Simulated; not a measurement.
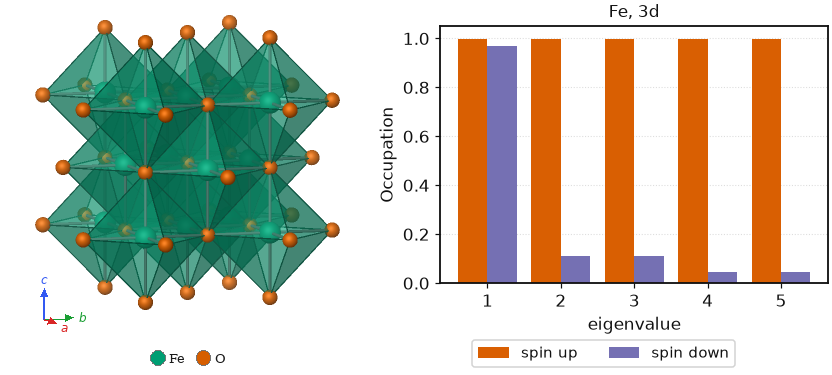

Eigenvalues of the local occupation matrix of the d shell (Löwdin-orthogonalised atomic projectors). The structure is drawn too.

Input of the run:

```
crystal:
  lattice:
    - [0.0, 2.1554001622, 2.1554001622]
    - [2.1554001622, 0.0, 2.1554001622]
    - [2.1554001622, 2.1554001622, 0.0]
  atoms:
    - { symbol: Fe, position: [0.0, 0.0, 0.0], spin: 0.5 }
    - { symbol: O, position: [0.5, 0.5, 0.5] }
basis:
  ecutwfc: 420
  ecutrho_ratio: 4
kpoints:
  mp_grid: { grid: [6, 6, 6] }
hamiltonian:
  xc: pbe
  hubbard: { sites: [{ species: Fe, l: d, u_eff: 4.0 }] }
scf:
  occupations: { method: gaussian, width: 0.05 }
output:
  forces: true
  stress: true
  eigenvalues: true
  populations: true
  hubbard: { sites: [{ species: Fe, l: d }] }
magnetization:
  spin_polarized: true
```

Launched with:
```bash
dft run input.yaml --threads 4 --pin off --max-ram 9216MiB --backend cpu --events-out ev --progress --plain --runs-dir out
```

> How many states of the shell are filled, counting eigenvalues over 0.6?

Counting eigenvalues over 0.6 as filled, Fe has 6 filled d states (d⁶), 5 up and 1 down, high spin; the eigenvalues sum to 6.3. The small eigenvalues come from mixing with neighbours' orbitals.

The k mesh is coarse for this system. The cell is at 12 GPa in this functional. Open shells can settle in several states, and this one need not be the lowest.

The PBE+U single point behind this (2 atoms in its input) took 6.3 s on 4 threads of Intel Xeon 6975P-C (Granite Rapids), with a peak memory of 0.45 GiB. The host was shared with other jobs. The program was a development build.
